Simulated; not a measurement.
## Charge state 0 of Ru_Al in Al2O3 (R-3c)

Wanted: the geometry of Ru_Al at charge 0 in Al2O3 (R-3c), and the states that it brings. We take a cell of 80 host atoms with 1 Al taken out and 1 Ru put in.

Program: an electronic-structure code. Level of theory: plane-wave PAW DFT, PBEsol; relaxation and single points of a defect supercell. Results are calculated unless marked as measured.

### Step 1. Set-up

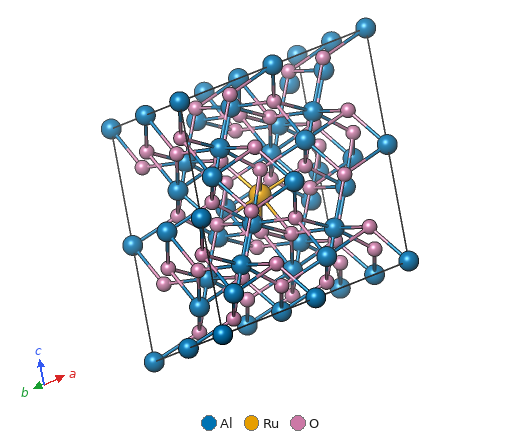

Start, viewed slightly off an axis; aluminium blue, ruthenium orange, oxygen pink. Bonds to atoms that aren't drawn are left out. Some periodic images of atoms are drawn too.

The cell holds 80 atoms: 31 Al, 1 Ru and 48 O. Cell: a = 10.278 Å, b = 10.278 Å, c = 10.278 Å, α = 55.3°, β = 55.3°, γ = 55.3°. It derives from Al2O3 (space group R-3c). Nearest the centre at fractional (0.426, 0.426, 0.426): Ru2 at 0.00 Å, O49 at 1.86 Å, O20 at 1.86 Å, O26 at 1.86 Å, O47 at 1.97 Å, O25 at 1.97 Å, O18 at 1.97 Å, Al1 at 2.66 Å.

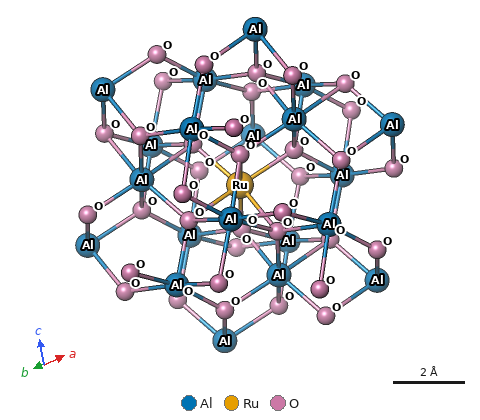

The atoms within 5 Å of the centre.

Screening for the image-charge correction: ε∞ = (3.29, 3.29, 3.26), ε0 = (9.66, 9.66, 11.75), from a response run on this crystal (DFPT, PBEsol) at that run's own cell.

The cell's shortest repeat is 9.5 Å.

The total moment is held at 5 μB.

### Step 2. Geometry, PBEsol

Random displacements of about 0.05 Å break the site symmetry at the start, so that the relaxation can reach a distorted minimum if there is one. Forces are taken at one point at (¼, ¼, ¼). The moment is locked at 5 μB to get this spin state; other moments, where tried, are runs of their own.

Contents of q0_M5.relax/input.yaml:

```yaml
crystal:
  lattice:
    - [4.77330533, 2.75586912, 8.67524507]
    - [-4.77330533, 2.75586912, 8.67524507]
    - [0.0, -5.51173823, 8.67524507]
  atoms:
    - { symbol: Al, position: [0.3239766, 0.3239766, 0.3239766] }
    - { symbol: Ru, position: [0.4260234, 0.4260234, 0.4260234], spin: 5.0 }
    - { symbol: Al, position: [0.0739766, 0.0739766, 0.0739766] }
    - { symbol: Al, position: [0.1760234, 0.1760234, 0.1760234] }
    - { symbol: O, position: [0.22208415, 0.02791585, 0.375] }
    - { symbol: O, position: [0.47208415, 0.125, 0.27791585] }
    - { symbol: O, position: [0.02791585, 0.375, 0.22208415] }
    - { symbol: O, position: [0.375, 0.22208415, 0.02791585] }
    - { symbol: O, position: [0.125, 0.27791585, 0.47208415] }
    - { symbol: O, position: [0.27791585, 0.47208415, 0.125] }
    - { symbol: Al, position: [0.3239766, 0.3239766, 0.8239766] }
    - { symbol: Al, position: [0.4260234, 0.4260234, 0.9260234] }
    - { symbol: Al, position: [0.0739766, 0.0739766, 0.5739766] }
    - { symbol: Al, position: [0.1760234, 0.1760234, 0.6760234] }
    - { symbol: O, position: [0.22208415, 0.02791585, 0.875] }
    - { symbol: O, position: [0.47208415, 0.125, 0.77791585] }
    - { symbol: O, position: [0.02791585, 0.375, 0.72208415] }
    - { symbol: O, position: [0.375, 0.22208415, 0.52791585] }
    - { symbol: O, position: [0.125, 0.27791585, 0.97208415] }
    - { symbol: O, position: [0.27791585, 0.47208415, 0.625] }
    - { symbol: Al, position: [0.3239766, 0.8239766, 0.3239766] }
    - { symbol: Al, position: [0.4260234, 0.9260234, 0.4260234] }
    - { symbol: Al, position: [0.0739766, 0.5739766, 0.0739766] }
    - { symbol: Al, position: [0.1760234, 0.6760234, 0.1760234] }
    - { symbol: O, position: [0.22208415, 0.52791585, 0.375] }
    - { symbol: O, position: [0.47208415, 0.625, 0.27791585] }
    - { symbol: O, position: [0.02791585, 0.875, 0.22208415] }
    - { symbol: O, position: [0.375, 0.72208415, 0.02791585] }
    - { symbol: O, position: [0.125, 0.77791585, 0.47208415] }
    - { symbol: O, position: [0.27791585, 0.97208415, 0.125] }
    - { symbol: Al, position: [0.3239766, 0.8239766, 0.8239766] }
    - { symbol: Al, position: [0.4260234, 0.9260234, 0.9260234] }
    - { symbol: Al, position: [0.0739766, 0.5739766, 0.5739766] }
    - { symbol: Al, position: [0.1760234, 0.6760234, 0.6760234] }
    - { symbol: O, position: [0.22208415, 0.52791585, 0.875] }
    - { symbol: O, position: [0.47208415, 0.625, 0.77791585] }
    - { symbol: O, position: [0.02791585, 0.875, 0.72208415] }
    - { symbol: O, position: [0.375, 0.72208415, 0.52791585] }
    - { symbol: O, position: [0.125, 0.77791585, 0.97208415] }
    - { symbol: O, position: [0.27791585, 0.97208415, 0.625] }
    - { symbol: Al, position: [0.8239766, 0.3239766, 0.3239766] }
    - { symbol: Al, position: [0.9260234, 0.4260234, 0.4260234] }
    - { symbol: Al, position: [0.5739766, 0.0739766, 0.0739766] }
    - { symbol: Al, position: [0.6760234, 0.1760234, 0.1760234] }
    - { symbol: O, position: [0.72208415, 0.02791585, 0.375] }
    - { symbol: O, position: [0.97208415, 0.125, 0.27791585] }
    - { symbol: O, position: [0.52791585, 0.375, 0.22208415] }
    - { symbol: O, position: [0.875, 0.22208415, 0.02791585] }
    - { symbol: O, position: [0.625, 0.27791585, 0.47208415] }
    - { symbol: O, position: [0.77791585, 0.47208415, 0.125] }
    - { symbol: Al, position: [0.8239766, 0.3239766, 0.8239766] }
    - { symbol: Al, position: [0.9260234, 0.4260234, 0.9260234] }
    - { symbol: Al, position: [0.5739766, 0.0739766, 0.5739766] }
    - { symbol: Al, position: [0.6760234, 0.1760234, 0.6760234] }
    - { symbol: O, position: [0.72208415, 0.02791585, 0.875] }
    - { symbol: O, position: [0.97208415, 0.125, 0.77791585] }
    - { symbol: O, position: [0.52791585, 0.375, 0.72208415] }
    - { symbol: O, position: [0.875, 0.22208415, 0.52791585] }
    - { symbol: O, position: [0.625, 0.27791585, 0.97208415] }
    - { symbol: O, position: [0.77791585, 0.47208415, 0.625] }
    - { symbol: Al, position: [0.8239766, 0.8239766, 0.3239766] }
    - { symbol: Al, position: [0.9260234, 0.9260234, 0.4260234] }
    - { symbol: Al, position: [0.5739766, 0.5739766, 0.0739766] }
    - { symbol: Al, position: [0.6760234, 0.6760234, 0.1760234] }
    - { symbol: O, position: [0.72208415, 0.52791585, 0.375] }
    - { symbol: O, position: [0.97208415, 0.625, 0.27791585] }
    - { symbol: O, position: [0.52791585, 0.875, 0.22208415] }
    - { symbol: O, position: [0.875, 0.72208415, 0.02791585] }
    - { symbol: O, position: [0.625, 0.77791585, 0.47208415] }
    - { symbol: O, position: [0.77791585, 0.97208415, 0.125] }
    - { symbol: Al, position: [0.8239766, 0.8239766, 0.8239766] }
    - { symbol: Al, position: [0.9260234, 0.9260234, 0.9260234] }
    - { symbol: Al, position: [0.5739766, 0.5739766, 0.5739766] }
    - { symbol: Al, position: [0.6760234, 0.6760234, 0.6760234] }
    - { symbol: O, position: [0.72208415, 0.52791585, 0.875] }
    - { symbol: O, position: [0.97208415, 0.625, 0.77791585] }
    - { symbol: O, position: [0.52791585, 0.875, 0.72208415] }
    - { symbol: O, position: [0.875, 0.72208415, 0.52791585] }
    - { symbol: O, position: [0.625, 0.77791585, 0.97208415] }
    - { symbol: O, position: [0.77791585, 0.97208415, 0.625] }
  host:
    repeats: [2, 2, 2]
    atoms:
      - { symbol: Al, position: [0.6479532, 0.6479532, 0.6479532] }
      - { symbol: Al, position: [0.8520468, 0.8520468, 0.8520468] }
      # ... 8 more atoms of the perfect host
basis:
  ecutwfc: 420
  xc_grid: 2
hamiltonian:
  xc: pbesol
  pseudopotentials: { kind: paw, paw: { folder: soft_1 }, xc_functional: pbe }
kpoints:
  mp_grid: { grid: [1, 1, 1], shift: [0.25, 0.25, 0.25] }
magnetization:
  spin_polarized: true
  initial_magnetization: 5
  spin_locking: { lock_magnetization: hard }
scf:
  occupations: { method: fixed }
  max_iter: 60
output:
  forces: true
  charged_corrections:
    epsilon: [3.29, 3.29, 3.26]
    static_epsilon: [9.66, 9.66, 11.75]
    defect_position: [0.426023, 0.426023, 0.426023]
relax:
  f_tol: 0.02
  max_steps: 80
  random_displacement: { amplitude: 0.05, seed: 9178 }
checkpoint:
  write: "../q0_M5.relax.run"
  compress: false
  write_wavefunctions: true
  write_every: 100000
```

Run with:

```
> dft run input.yaml --threads 4 --pin off --max-ram 15073MiB --backend cpu --events-out ev --progress --plain --runs-dir out
```

Numbers of over 12 decimals in the logs are rounded to 6 here.

The log of the run:

```text
[... repeated set-up lines and file paths are left out, and long positions are rounded to six places ...]
Engine: dft, aarch64-unknown-linux-gnu
Pseudopotentials: kind: paw
Pseudopotential: Al, paw, valence charge 3, recommended cutoff 420 eV (normal), soft_1/Al.paw
Pseudopotential: Ru, paw, valence charge 16, recommended cutoff 420 eV (normal), soft_1/Ru.paw
Pseudopotential: O, paw, valence charge 6, recommended cutoff 420 eV (normal), soft_1/O.paw
Functional definition: PBEsol
  exchange = pbesol_x
  correlation = pbesol_c
Crystal: 80 atoms, lattice volume = 684.717 Å³
Basis set: ecut = 420 eV, 13355 PW (Γ), exchange–correlation on 144×144×144 points (8 copies of the dense FFT grid, shifted against one another)
Bands: 281, of which v1, the nominal top of the filled ones, is band 199 counted from 1 (198 counted from 0)
Symmetry: 1 space group operations
k-points: 1
Non-local potential: Al, projectors of the file, l = 0: 2, l = 1: 2, l = 2: 1
Non-local potential: Ru, projectors of the file, l = 0: 3, l = 1: 2, l = 2: 2, l = 3: 1
Non-local potential: O, projectors of the file, l = 0: 2, l = 1: 2, l = 2: 1
PAW form: soft (Blöchl's): semilocal exchange-correlation on the pseudo side does not see the compensation charge
PAW frozen core: Al, regenerated for the run's functional, and the local potential with it (the file was generated under x = pbe(κ = 0.804, μ = 0.219515), c = pbe(β = 0.066725))
PAW frozen core: Ru, regenerated for the run's functional, and the local potential with it (the file was generated under x = pbe(κ = 0.804, μ = 0.219515), c = pbe(β = 0.066725))
PAW frozen core: O, regenerated for the run's functional, and the local potential with it (the file was generated under x = pbe(κ = 0.804, μ = 0.219515), c = pbe(β = 0.066725))
PAW one-centre angular grid: Al, 110 points (default); XC on 64 Gauss nodes
PAW one-centre angular grid: Ru, 590 points (default); XC on 64 Gauss nodes
PAW one-centre angular grid: O, 110 points (default); XC on 64 Gauss nodes
Initial density: superposition of atomic densities (chi_scale 0.1, normalization cell, long waves kept (reshape's long-wave potential 0.26 eV rms))
Starting moments: Σ|m| = 5 μB on 1 of 80 sites
Initial wavefunctions: pseudopotential atomic-orbital guess
Functional: x = pbesol(κ = 0.804, μ = 0.123457), c = pbesol(β = 0.046)
SCF iter   1: F=—  HF=-49133.079845 eV  |F-HF|=—  |Δ(HF+E_count)|=         —  Δρ=6.08e-2 (↑6.08e-2 ↓6.08e-2)  dr2=9.06e1  dr2_m=1.61e0  M=5.000 μB ∫|m|=5.003 μB  β_m=0.30  ethr=3.10e-3  ⟨swp⟩=5.0  Hψ=1701  notcnv=0  defer=156
preconditioner: auto → Resta (q_TF=auto, 2.491 Å⁻¹)  ε∞=3.3  [insulator: Δε(μ)=2.494 eV  Ē_g=18.267 eV  n_scr=174 (ndim 8)  ℏωp=28.0 eV  f_vac=0.000  ε∞_Penn≈3.3]
spin=Collinear: Resta preconditioning applied to the charge; magnetization (m = ρ↑ − ρ↓) channel mixes plain (no charge-response kernel on spin).
SCF iter   2: F=—  HF=-49113.918050 eV  |F-HF|=—  |Δ(HF+E_count)|=    1.92e1  Δρ=3.21e-2 (↑3.06e-2 ↓3.21e-2)  dr2=2.33e1  dr2_m=9.70e-1  M=5.000 μB ∫|m|=5.003 μB  β_m=0.44  ethr=3.10e-3  ⟨swp⟩=2.0  Hψ=952  notcnv=0  defer=160
SCF iter   3: F=—  HF=-49107.907140 eV  |F-HF|=—  |Δ(HF+E_count)|=    6.01e0  Δρ=1.31e-2 (↑1.29e-2 ↓1.31e-2)  dr2=1.97e0  dr2_m=1.82e-1  M=5.000 μB ∫|m|=5.012 μB  β_m=0.67  ethr=3.10e-3  ⟨swp⟩=2.0  Hψ=807  notcnv=0  defer=160
SCF iter   4: F=—  HF=-49107.623163 eV  |F-HF|=—  |Δ(HF+E_count)|=   2.84e-1  Δρ=2.48e-3 (↑1.87e-3 ↓2.48e-3)  dr2=1.41e-1  dr2_m=3.11e-3  M=5.000 μB ∫|m|=5.032 μB  β_m=0.60  ethr=4.95e-4  ⟨swp⟩=2.0  Hψ=792  notcnv=0  defer=158
SCF iter   5: F=—  HF=-49107.601892 eV  |F-HF|=—  |Δ(HF+E_count)|=   2.13e-2  Δρ=6.26e-4 (↑5.97e-4 ↓6.26e-4)  dr2=5.51e-3  dr2_m=2.72e-4  M=5.000 μB ∫|m|=5.028 μB  β_m=0.72  ethr=3.55e-5  ⟨swp⟩=2.5  Hψ=815  notcnv=0  defer=161
SCF iter   6: F=—  HF=-49107.605714 eV  |F-HF|=—  |Δ(HF+E_count)|=   3.82e-3  Δρ=2.88e-4 (↑2.69e-4 ↓2.88e-4)  dr2=1.38e-3  dr2_m=3.08e-5  M=5.000 μB ∫|m|=5.029 μB  β_m=0.73  ethr=1.39e-6  ⟨swp⟩=2.0  Hψ=918  notcnv=0  defer=161
SCF iter   7: F=—  HF=-49107.606151 eV  |F-HF|=—  |Δ(HF+E_count)|=   4.38e-4  Δρ=8.10e-5 (↑8.10e-5 ↓7.85e-5)  dr2=1.38e-4  dr2_m=2.61e-6  M=5.000 μB ∫|m|=5.029 μB  β_m=0.74  ethr=3.48e-7  ⟨swp⟩=2.0  Hψ=784  notcnv=0  defer=161
SCF iter   8: F=—  HF=-49107.606184 eV  |F-HF|=—  |Δ(HF+E_count)|=   3.28e-5  Δρ=2.36e-5 (↑2.27e-5 ↓2.36e-5)  dr2=1.47e-5  dr2_m=7.17e-8  M=5.000 μB ∫|m|=5.029 μB  β_m=0.85  ethr=3.48e-8  ⟨swp⟩=2.0  Hψ=790  notcnv=0  defer=161
SCF iter   9: F=-49107.606185 eV  HF=-49107.606190 eV  |F-HF|=4.93e-6  |Δ(HF+E_count)|=   5.95e-6  Δρ=1.88e-5 (↑1.86e-5 ↓1.88e-5)  dr2=6.83e-6  dr2_m=2.03e-8  M=5.000 μB ∫|m|=5.029 μB  ethr=2.52e-9  ⟨swp⟩=3.5  Hψ=1319  notcnv=0
SCF 1 converged in 9 iterations: F = -49107.606185 eV  dr2 = 6.83e-6
  greatest PAW one-centre occupation: 1.001 electrons in one spin orbital (limit 2), on the Ru atom at site 1 (counted from 0), in its partial waves of l = 1
relax step   1: F+E_penalty+E_count = -49107.60618496 eV  Δ(F+E_penalty+E_count) = +0.000e0 eV  max|allowed force component| = 6.688e0 eV/Å  Δτ_max = 0.0000 Å  (9 SCF iters, dr2 threshold 1.00e-5 eV, accepted)
[... the SCF cycles and remarks between the steps are left out from here to the last step ...]
relax step   2: F+E_penalty+E_count = -49111.24317287 eV  Δ(F+E_penalty+E_count) = -3.637e0 eV  max|allowed force component| = 2.001e0 eV/Å  Δτ_max = 0.1513 Å  (6 SCF iters, dr2 threshold 1.00e-4 eV, accepted)
relax step   3: F+E_penalty+E_count = -49112.60933948 eV  Δ(F+E_penalty+E_count) = -1.366e0 eV  max|allowed force component| = 6.316e-1 eV/Å  Δτ_max = 0.2000 Å  (6 SCF iters, dr2 threshold 1.00e-4 eV, accepted)
relax step   4: F+E_penalty+E_count = -49112.60033131 eV  Δ(F+E_penalty+E_count) = +9.008e-3 eV  max|allowed force component| = 8.355e-1 eV/Å  Δτ_max = 0.1799 Å  (6 SCF iters, dr2 threshold 3.57e-5 eV, rejected (line search))
relax step   5: F+E_penalty+E_count = -49112.65110469 eV  Δ(F+E_penalty+E_count) = -4.177e-2 eV  max|allowed force component| = 2.330e-2 eV/Å  Δτ_max = 0.0717 Å  (8 SCF iters, accepted)
SCF iter   1: F=—  HF=-49112.650768 eV  |F-HF|=—  |Δ(HF+E_count)|=         —  Δρ=2.54e-4 (↑1.44e-4 ↓2.54e-4)  dr2=1.70e-4  dr2_m=2.06e-4  M=5.000 μB ∫|m|=5.035 μB  β_m=0.30  ethr=6.87e-7  ⟨swp⟩=4.5  Hψ=1102  notcnv=0  defer=161
SCF iter   2: F=—  HF=-49112.650791 eV  |F-HF|=—  |Δ(HF+E_count)|=   2.33e-5  Δρ=1.76e-4 (↑1.10e-4 ↓1.76e-4)  dr2=7.47e-5  dr2_m=1.09e-4  M=5.000 μB ∫|m|=5.035 μB  β_m=0.64  ethr=4.27e-8  ⟨swp⟩=2.0  Hψ=780  notcnv=0  defer=157
SCF iter   3: F=—  HF=-49112.651324 eV  |F-HF|=—  |Δ(HF+E_count)|=   5.33e-4  Δρ=1.79e-5 (↑1.79e-5 ↓1.58e-5)  dr2=3.16e-6  dr2_m=6.45e-7  M=5.000 μB ∫|m|=5.035 μB  β_m=0.64  ethr=1.88e-8  ⟨swp⟩=2.5  Hψ=806  notcnv=0  defer=156
SCF iter   4: F=—  HF=-49112.651323 eV  |F-HF|=—  |Δ(HF+E_count)|=   2.69e-7  Δρ=5.09e-6 (↑5.09e-6 ↓4.85e-6)  dr2=3.88e-7  dr2_m=3.27e-8  M=5.000 μB ∫|m|=5.035 μB  β_m=0.68  ethr=7.97e-10  ⟨swp⟩=2.0  Hψ=802  notcnv=0  defer=156
SCF iter   5: F=-49112.651323 eV  HF=-49112.651323 eV  |F-HF|=1.14e-8  |Δ(HF+E_count)|=   4.15e-8  Δρ=1.29e-6 (↑1.19e-6 ↓1.29e-6)  dr2=3.40e-8  dr2_m=9.60e-10  M=5.000 μB ∫|m|=5.035 μB  ethr=2.52e-11  ⟨swp⟩=4.0  Hψ=1390  notcnv=0
SCF 6 converged in 5 iterations: F = -49112.651323 eV  dr2 = 3.40e-8
relax step   6: F+E_penalty+E_count = -49112.65132328 eV  Δ(F+E_penalty+E_count) = -2.186e-4 eV  max|allowed force component| = 3.146e-3 eV/Å  Δτ_max = 0.0041 Å  (5 SCF iters, accepted)
NSCF: frozen V_eff on 1 k-points
the band table was solved once a step of the walk had ended and its energy, with any forces and stress, was formed, with the checks that follow a solve (2881 applications of the Hamiltonian). They found nothing against the state; [...]
SCF converged after 5 iterations
Magnetization: 5.0000 μB (201.0000 up, 196.0000 down)
Absolute magnetization: 5.0362 μB (∫|ρ↑−ρ↓|, with the PAW one-centre terms)
Spin contamination: 0.0037 ħ² per cell (⟨S²⟩ above its minimum at these occupations)
Per-site moments (μB) at R_I (Å): [(-0.000186504, 0.778350), (2.707358, 0.821064), (6.672906400253098e-5, 0.767354), [... 77 left out ...]
Free energy (F): -49112.651323 eV
Harris-Foulkes:  -49112.651323 eV  (|F-HF|=1.14e-8)
Internal energy: -49112.651323 eV  (E = F + TS)
E sigma→0 (E₀):  -49112.651323 eV
Fermi energy:    10.422538 (↑ 10.480159, ↓ 7.820180) eV
--- Per-component energies (eV) ---
  E_band       = 275.798218
  E_kinetic    = 9534.363128
  E_local      = -18035.371758  (includes V_loc(G=0)·N_el)
  E_nonlocal   = 3242.589239
  E_hartree    = 6823.051242
  E_xc         = -4810.116383
  E_vxc        = -5597.318096  (∫ρ·V_xc dr)
  E_paw        = -25166.931658  (= ΣΔE_a)
  E_vpaw       = -2514.600417  (= ΣTr[D̂ρ^β])
  E_aug_tail   = 0.038964  (compensation charges beyond the density's cutoff)
  E_ewald      = -20702.814524
  E_core_change = 2.540427  (= ΣΔE_core)
  E_smearing   = -0.000000  (= −TS)
  E_closure    = -0.000000  (closes the sum)
  Σ components = -49112.651323   (vs F -49112.651323, Δ=0.00e0)
--- Forces (eV/Å), atoms counted from 1 ---
  atom   1  Al     0.00032344     0.00019739     0.00261980
  atom   2  Ru    -0.00012901    -0.00017406     0.00033539
  [... 15 atoms left out ...]
  atom  18  O      0.00024476    -0.00008031     0.00016195
  [... 1 atom left out ...]
  atom  20  O      0.00237742     0.00296544    -0.00017466
  [... 4 atoms left out ...]
  atom  25  O     -0.00013342    -0.00019964    -0.00025394
  atom  26  O      0.00125865    -0.00262651    -0.00020732
  [... 20 atoms left out ...]
  atom  47  O      0.00032138    -0.00022080     0.00021972
  [... 1 atom left out ...]
  atom  49  O     -0.00314569     0.00026708    -0.00097128
  [... 3 atoms left out ...]
  atom  53  Al     0.00001780    -0.00112252    -0.00054283
  [... 9 atoms left out ...]
  atom  63  Al     0.00052799     0.00039833    -0.00015605
  [... 17 atoms left out ...]
  max |Σ_I F_I| component: 2.05e-5 eV/Å
--- Band table (eV) ---
  k-point 0 ↑: bands = ["-64.8806", "-34.9874", "-34.9819", "-34.9819", [... 273 left out ...] "20.9526", "20.9784", "21.0196", "21.0380"]
  k-point 0 ↓: bands = ["-62.1702", "-32.1592", "-32.1592", "-32.1448", [... 273 left out ...] "20.9697", "21.0391", "21.0667", "21.1016"]
--- Relaxed structure (6 steps of the walk, 5 accepted, 0 SCFs on fresh bases) ---
  F+E_penalty+E_count = -49112.65132328 eV   max|allowed force component| = 3.146e-3 eV/Å
  atoms:
    - { symbol: Al, position: [0.326911, 0.326791, 0.326013] }
    - { symbol: Ru, position: [0.439043, 0.438911, 0.438140] }
    [... 15 atoms left out ...]
    - { symbol: O, position: [0.377662, 0.210387, 0.529076] }
    [... 1 atom left out ...]
    - { symbol: O, position: [0.252226, 0.471764, 0.652854] }
    [... 4 atoms left out ...]
    - { symbol: O, position: [0.210515, 0.529854, 0.376758] }
    - { symbol: O, position: [0.471890, 0.653625, 0.251332] }
    [... 20 atoms left out ...]
    - { symbol: O, position: [0.529976, 0.377540, 0.209606] }
    [... 1 atom left out ...]
    - { symbol: O, position: [0.653759, 0.252103, 0.470991] }
    [... 3 atoms left out ...]
    - { symbol: Al, position: [0.575925, 0.068940, 0.573946] }
    [... 9 atoms left out ...]
    - { symbol: Al, position: [0.574848, 0.575798, 0.068163] }
    [... 17 atoms left out ...]
```

It took 88 s on 4 threads of Arm Neoverse V2, shared host; peak memory 2.4 GiB; 5.7 min of CPU time.

(Continued in part 2 of 2.)

[Logs are printed without paths, hosts, clocks, repeated set-up lines and the standing remarks that a program may print on its own settings, such as how far it seeks lower states.]

[Hosts, paths, dates, database ids (printed as entryN), source tags and the programs' standing remarks are cut or masked in the printed files.]

[A defect's name tells the site on which it was built; relaxed atoms can leave that site.]

[For some hosts the program warned that the k-mesh of the response run may be too coarse for force constants and the static dielectric constant; such warnings are not shown here.]
